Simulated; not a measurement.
# Run report: Ni₂Si (charge −1), single-point calculation

The run: single-point calculation of Ni₂Si (P2₁/m, 12 atoms in the cell, total charge −1). Method and program: DFT, PBE, plane waves, PAW, no spin polarisation.

The structure derives from a Materials Project entry. Figures and captions count atoms from 1; the log counts them from 0 in places.

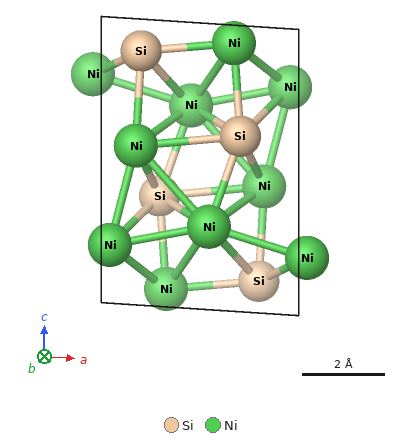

*The input geometry (ball-and-stick view of the cell of the calculation, set on other vectors, along the b axis). An atom can appear more than once, as a periodic image.*

**Input**
```yaml
crystal:
  lattice:
    - [3.8679403894, 0.0, 0.0]
    - [0.0, 11.6037976782, 0.0233484245]
    - [0.0, -3.871224664, 2.9258453333]
  atoms:
    - { symbol: Si, position: [0.25, 0.613270519, 0.5216977741] }
    - { symbol: Si, position: [0.75, 0.386729481, 0.4783022259] }
    - { symbol: Si, position: [0.25, 0.8886798646, 0.5754361765] }
    - { symbol: Si, position: [0.75, 0.1113201354, 0.4245638235] }
    - { symbol: Ni, position: [0.25, 0.2900915804, 0.0351967153] }
    - { symbol: Ni, position: [0.75, 0.7099084196, 0.9648032847] }
    - { symbol: Ni, position: [0.25, 0.2037469862, 0.3644635355] }
    - { symbol: Ni, position: [0.75, 0.7962530138, 0.6355364645] }
    - { symbol: Ni, position: [0.25, 0.9371073827, 0.2021680067] }
    - { symbol: Ni, position: [0.75, 0.0628926173, 0.7978319933] }
    - { symbol: Ni, position: [0.25, 0.5565138635, 0.9386168826] }
    - { symbol: Ni, position: [0.75, 0.4434861365, 0.0613831174] }
basis:
  ecutwfc: 420
kpoints:
  mp_grid: { grid: [9, 3, 12], shift: [0.5, 0.5, 0.5] }
hamiltonian:
  xc: pbe
scf:
  occupations: { method: gaussian, width: 0.1 }
output:
  forces: true
  eigenvalues: true
  stress: true
total_charge: -1
```

Hardware: 8 threads of Arm Neoverse V2, 24 GiB of memory available, shared host.

Command:
```bash
dft run input.yaml --threads 8 --pin off --max-ram 20480MiB --backend cpu --events-out ev --progress --plain --runs-dir out
```

**Output**
```
Engine: dft, aarch64-unknown-linux-gnu
Pseudopotentials: kind: paw
Pseudopotential: Si, paw, valence charge 4, recommended cutoff 420 eV (normal), Si.paw
Pseudopotential: Ni, paw, valence charge 18, recommended cutoff 420 eV (normal), Ni.paw
Functional definition: PBE
  parameter kappa = 0.804
  parameter beta = 0.06672455060314922
  exchange = pbe_x(kappa = kappa, mu = beta*pi^2/3)
  correlation = pbe_c(beta = beta)
Crystal: 12 atoms, lattice volume = 131.670 Å³
Basis set: ecut = 420 eV, 2599 PW (Γ), exchange–correlation on 54×160×72 points (8 copies of the dense FFT grid, shifted against one another)
Bands: 97, of which v1, the nominal top of the filled ones, is band 81 counted from 1 (80 counted from 0)
Symmetry: 4 space group operations
Space group: P21/m (ITA 11), of the structure as read, at distance tolerance 5.1e-5 Å
k-points: 90 of 324
Non-local potential: Si, projectors of the file, l = 0: 2, l = 1: 2, l = 2: 2
Non-local potential: Ni, projectors of the file, l = 0: 3, l = 1: 2, l = 2: 3, l = 3: 1
PAW form: soft (Blöchl's): semilocal exchange-correlation on the pseudo side does not see the compensation charge
PAW one-centre angular grid: Si, 110 points (default); XC on 64 Gauss nodes
PAW one-centre angular grid: Ni, 590 points (default); XC on 64 Gauss nodes
Initial density: superposition of atomic densities (neutral atoms scaled as one to the charged cell's electrons: chi_scale 0, normalization atom), corrected by the library's trained network
Initial wavefunctions: pseudopotential atomic-orbital guess
Functional: x = pbe(κ = 0.804, μ = 0.2195149727645171), c = pbe(β = 0.06672455060314922)
SCF iter   1: F=—  HF=-49252.675090 eV  |F-HF|=—  |Δ(HF+E_count)|=         —  Δρ=1.42e-1  dr2=1.80e1  ethr=1.77e-3  ⟨swp⟩=5.1  Hψ=31040  notcnv=0  defer=104
preconditioner: auto → Kerker (q_TF=auto, 2.821 Å⁻¹)  [metal: Δε(μ)=0.009 eV  Ē_g=7.132 eV  σ=0.100 eV  W_gap=0.05  n_scr=52 (ndim 8)  ℏωp=31.9 eV  f_vac=0.000  D(μ)=7.11/eV (n_scr^D=62)]
SCF iter   2: F=—  HF=-49250.381534 eV  |F-HF|=—  |Δ(HF+E_count)|=    2.29e0  Δρ=3.69e-2  dr2=1.72e0  ethr=1.77e-3  ⟨swp⟩=2.6  Hψ=14199  notcnv=0  defer=784
SCF iter   3: F=—  HF=-49250.120997 eV  |F-HF|=—  |Δ(HF+E_count)|=   2.61e-1  Δρ=9.36e-3  dr2=1.69e-1  ethr=1.07e-3  ⟨swp⟩=2.1  Hψ=11332  notcnv=0  defer=785
SCF iter   4: F=—  HF=-49250.120418 eV  |F-HF|=—  |Δ(HF+E_count)|=   5.78e-4  Δρ=3.17e-3  dr2=9.80e-3  ethr=1.05e-4  ⟨swp⟩=2.0  Hψ=13298  notcnv=0  defer=812
SCF iter   5: F=—  HF=-49250.120463 eV  |F-HF|=—  |Δ(HF+E_count)|=   4.48e-5  Δρ=6.52e-4  dr2=7.65e-4  ethr=6.09e-6  ⟨swp⟩=2.1  Hψ=10577  notcnv=0  defer=812
SCF iter   6: F=—  HF=-49250.120316 eV  |F-HF|=—  |Δ(HF+E_count)|=   1.47e-4  Δρ=3.93e-4  dr2=1.63e-4  ethr=4.75e-7  ⟨swp⟩=2.1  Hψ=14368  notcnv=0  defer=812
SCF iter   7: F=—  HF=-49250.120296 eV  |F-HF|=—  |Δ(HF+E_count)|=   2.07e-5  Δρ=4.03e-5  dr2=1.85e-6  ethr=1.01e-7  ⟨swp⟩=2.3  Hψ=13735  notcnv=0  defer=812
SCF iter   8: F=—  HF=-49250.120482 eV  |F-HF|=—  |Δ(HF+E_count)|=   1.86e-4  Δρ=1.40e-5  dr2=3.13e-7  ethr=1.15e-9  ⟨swp⟩=2.0  Hψ=13414  notcnv=0  defer=812
SCF iter   9: F=-49250.120482 eV  HF=-49250.120482 eV  |F-HF|=1.73e-8  |Δ(HF+E_count)|=   4.60e-8  Δρ=4.37e-6  dr2=2.08e-8  ethr=6.21e-11  ⟨swp⟩=9.6  Hψ=42148  notcnv=0
SCF 1 converged in 9 iterations: F = -49250.120482 eV  dr2 = 2.08e-8
  greatest PAW one-centre occupation: 1.001 electrons in one spin orbital (limit 2), on the Ni atom at site 7 (counted from 0), in its partial waves of l = 1
SCF converged after 9 iterations
Free energy (F): -49250.120482 eV
Harris-Foulkes:  -49250.120482 eV  (|F-HF|=1.73e-8)
Internal energy: -49250.093083 eV  (E = F + TS)
E sigma→0 (E₀):  -49250.106782 eV
Entropy (-TS):   -0.027399 eV (-2.283 meV/atom)
Fermi energy:    17.345734 eV
--- Per-component energies (eV) ---
  E_band       = -2273.433858
  E_kinetic    = 2476.813043
  E_local      = -31891.528177  (includes V_loc(G=0)·N_el)
  E_nonlocal   = 5215.227983
  E_hartree    = 13641.798646
  E_xc         = -921.958273
  E_vxc        = -1092.452555  (∫ρ·V_xc dr)
  E_paw        = -15118.004320  (= ΣΔE_a)
  E_vpaw       = -4265.084128  (= ΣTr[D̂ρ^β])
  E_aug_tail   = 0.003963  (compensation charges beyond the density's cutoff)
  E_ewald      = -22652.445947
  E_smearing   = -0.027399  (= −TS)
  E_closure    = -0.000000  (closes the sum)
  E_deformation_potential = -25.854397  (in the stress; not in F)
  Σ components = -49250.120482   (vs F -49250.120482, Δ=0.00e0)
--- Forces (eV/Å), atoms counted from 1 ---
  atom   1  Si     0.00000000    -0.01849848     0.01370034
  atom   2  Si     0.00000000     0.01849848    -0.01370034
  atom   3  Si     0.00000000    -0.03738636     0.00301995
  atom   4  Si     0.00000000     0.03738636    -0.00301995
  atom   5  Ni     0.00000000     0.00389577     0.07532542
  atom   6  Ni     0.00000000    -0.00389577    -0.07532542
  atom   7  Ni     0.00000000    -0.10323514    -0.01506955
  atom   8  Ni     0.00000000     0.10323514     0.01506955
  atom   9  Ni     0.00000000     0.05953066    -0.01468520
  atom  10  Ni     0.00000000    -0.05953066     0.01468520
  atom  11  Ni     0.00000000     0.01131925    -0.08862686
  atom  12  Ni     0.00000000    -0.01131925     0.08862686
  max |Σ_I F_I| component: 0.00e0 eV/Å
--- Stress (GPa, compression-positive) ---
      -10.645017       0.000000       0.000000
        0.000000       1.519616      -0.225189
        0.000000      -0.225187      -5.397537
  P = ⅓ Tr σ = -4.8410 GPa (-48.410 kbar)
--- Band table (eV; the first three rows and the last of 90) ---
  k-point 0: bands = ["-86.2882", "-86.2850", "-86.2205", "-86.2158", "-86.0963", "-86.0960", "-86.0800", "-86.0800", "-46.7764", "-46.7734", "-46.7325", "-46.7299", "-46.7167", "-46.6973", "-46.6852", "-46.6651", "-46.6520", "-46.6250", "-46.5993", "-46.5979", "-46.5953", "-46.5728", "-46.5403", "-46.5382", "-46.5369", "-46.5365", "-46.5136", "-46.5085", "-46.4802", "-46.4729", "-46.4089", "-46.4085", "4.5798", "5.9823", "8.0695", "9.1299", "10.6791", "11.0762", "11.5253", "12.0450", "12.3463", "12.3964", "12.7450", "12.7532", "13.0079", "13.1628", "13.2807", "13.3603", "13.5787", "13.6829", "13.7435", "13.9363", "14.0680", "14.2750", "14.4290", "14.4849", "14.5194", "14.8231", "14.9638", "14.9805", "15.0837", "15.2472", "15.2933", "15.3533", "15.3964", "15.4204", "15.5123", "15.6283", "15.6681", "15.7065", "15.8239", "15.8608", "15.8963", "16.0101", "16.1167", "16.2499", "16.4100", "16.4860", "16.6228", "17.1563", "17.5296", "18.0858", "18.1961", "18.6856", "19.8444", "20.0632", "20.6084", "20.7697", "21.1921", "21.2457", "22.0752", "22.6645", "22.7968", "23.0732", "23.5394", "23.9681", "24.2531"]
  k-point 1: bands = ["-86.2881", "-86.2850", "-86.2205", "-86.2158", "-86.0960", "-86.0958", "-86.0802", "-86.0802", "-46.7768", "-46.7730", "-46.7327", "-46.7296", "-46.7167", "-46.6974", "-46.6846", "-46.6657", "-46.6518", "-46.6251", "-46.5991", "-46.5979", "-46.5950", "-46.5732", "-46.5383", "-46.5378", "-46.5364", "-46.5361", "-46.5137", "-46.5084", "-46.4784", "-46.4722", "-46.4119", "-46.4114", "4.9561", "5.4967", "8.4330", "8.8631", "10.5701", "10.7910", "11.8033", "12.0538", "12.4226", "12.4466", "12.5755", "12.5962", "13.0863", "13.1323", "13.3130", "13.3680", "13.5718", "13.6715", "13.7577", "13.7850", "14.1223", "14.2144", "14.4546", "14.5121", "14.6338", "14.7657", "14.9215", "15.0448", "15.1486", "15.2714", "15.3161", "15.3753", "15.4236", "15.4309", "15.5566", "15.6613", "15.6889", "15.7433", "15.7966", "15.8921", "15.9288", "16.1648", "16.1784", "16.1898", "16.3890", "16.5338", "16.9095", "17.1030", "17.3275", "17.5700", "18.3249", "18.7602", "19.8836", "20.0089", "20.6999", "20.8135", "21.0181", "21.6013", "22.2583", "22.5015", "22.9703", "23.1373", "23.4621", "24.0956", "24.2636"]
  k-point 2: bands = ["-86.2881", "-86.2850", "-86.2205", "-86.2158", "-86.0955", "-86.0955", "-86.0806", "-86.0806", "-46.7772", "-46.7725", "-46.7331", "-46.7293", "-46.7165", "-46.6975", "-46.6840", "-46.6659", "-46.6521", "-46.6254", "-46.5990", "-46.5979", "-46.5944", "-46.5739", "-46.5380", "-46.5365", "-46.5346", "-46.5338", "-46.5136", "-46.5087", "-46.4751", "-46.4700", "-46.4177", "-46.4168", "5.2097", "5.5335", "8.1004", "8.5930", "10.3976", "10.8354", "11.7492", "12.1851", "12.3949", "12.4179", "12.5590", "12.6861", "13.0163", "13.0862", "13.3533", "13.3888", "13.6117", "13.7092", "13.7678", "13.8298", "14.1360", "14.1763", "14.4347", "14.6081", "14.6789", "14.8238", "14.8716", "15.0072", "15.1057", "15.2157", "15.2251", "15.3550", "15.4288", "15.4515", "15.4834", "15.6659", "15.6860", "15.7162", "15.7580", "15.9701", "15.9869", "16.0799", "16.2579", "16.3420", "16.4478", "16.5806", "17.1568", "17.2640", "17.5334", "17.6533", "18.2856", "18.9434", "19.8208", "20.0711", "20.4201", "20.8343", "21.1944", "21.4974", "22.1151", "22.5969", "22.6719", "22.8796", "23.5243", "24.1024", "24.5427"]
  k-point 89: bands = ["-86.2865", "-86.2865", "-86.2180", "-86.2180", "-86.0943", "-86.0943", "-86.0820", "-86.0820", "-46.7750", "-46.7750", "-46.7316", "-46.7316", "-46.7133", "-46.7133", "-46.6681", "-46.6681", "-46.6413", "-46.6413", "-46.6007", "-46.6007", "-46.5877", "-46.5877", "-46.5331", "-46.5331", "-46.5260", "-46.5260", "-46.5110", "-46.5110", "-46.4527", "-46.4527", "-46.4429", "-46.4429", "7.5782", "7.5782", "7.9852", "7.9852", "9.8363", "9.8363", "10.0938", "10.0938", "12.5143", "12.5143", "12.8645", "12.8645", "13.1145", "13.1145", "13.2733", "13.2733", "13.7963", "13.7963", "13.9931", "13.9931", "14.1897", "14.1897", "14.2957", "14.2957", "14.6330", "14.6330", "14.8033", "14.8033", "14.9548", "14.9548", "15.1194", "15.1194", "15.3072", "15.3072", "15.3534", "15.3534", "15.4824", "15.4824", "15.5941", "15.5941", "15.7802", "15.7802", "15.9219", "15.9219", "16.4539", "16.4539", "16.6518", "16.6518", "17.3310", "17.3310", "17.8958", "17.8958", "19.6894", "19.6894", "19.9005", "19.9005", "22.3843", "22.3843", "23.2687", "23.2687", "24.0878", "24.0878", "24.7049", "24.7049", "26.1443"]
```

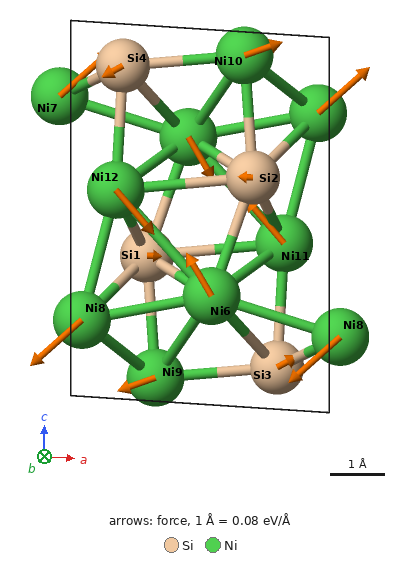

*Forces on the atoms as orange arrows (ball-and-stick view of the cell of the calculation, set on other vectors, along the b axis; atoms are numbered from 1 in the order of the input).*

The largest act on Ni7, Ni8 (0.10 eV/Å); Ni11, Ni12 (0.09 eV/Å); Ni5, Ni6 (0.08 eV/Å); Ni9, Ni10 (0.06 eV/Å), among others. The geometry is not a stationary point of this energy.

**Results in brief**

| quantity | value |
| --- | --- |
| outcome | converged |
| space group (tolerance 0.01 Å) | P2₁/m (11) |
| electrons treated | 161 |
| free energy | −49250.1205 eV |
| Fermi energy | 17.346 eV |
| gap on the k-point mesh | none (metallic) |
| pressure | −4.84 GPa |
| largest force (length of the vector) | 0.104 eV/Å |
| wall time | 10 s (CPU time 78 s) |
| peak memory | 1.4 GiB |

Settings chosen away from the usual ones: kpoints.mp_grid.shift set to [0.5, 0.5, 0.5]; total_charge set to -1. The cell is charged and computed with a neutralising background, so its energy and pressure depend on the cell and aren't those of a real crystal. The run has no spin polarisation, so a magnetic state may lie lower.
